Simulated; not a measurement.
# Structure of PI₂

PI₂ (space group P1̄, No. 2), with a = 4.684 Å, b = 7.326 Å, c = 7.501 Å, α = 80.5°, β = 73.9° and γ = 80.7°. The picture shows the structure after relaxing cell and atoms with r²SCAN.

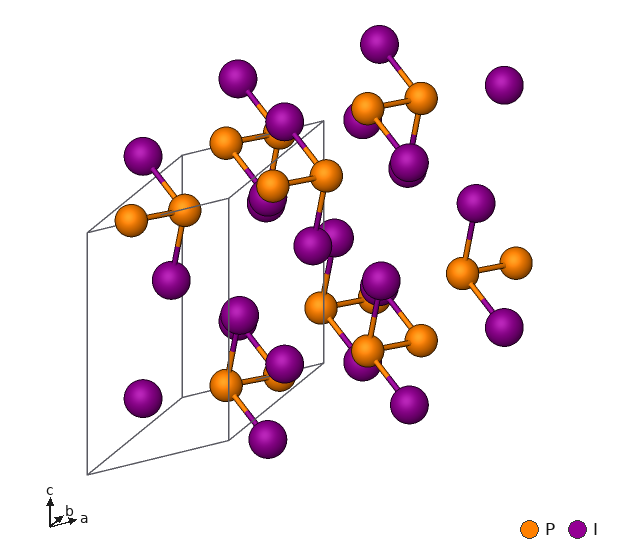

The frame is the conventional cell. Atoms beyond the cell are drawn where they complete the neighbours of those inside.

Around each P lie two I and one P, one at 2.25 Å and two at 2.48 Å. Each I is bound to one P. The bonds drawn end within small groups of atoms, which aren't bound to one another.

The conventional cell holds 2 formula units in 242.1 Å³, which makes a density of 3.91 g/cm³. Whether PI₂ takes this structure at room conditions isn't tested here.

Cost of the run (cell relaxation, r2SCAN, PI2, 6 atoms, k-mesh 6×4×4, cutoff 500 eV): 1.9 min of wall time on 4 threads of Arm Neoverse N1, shared host.
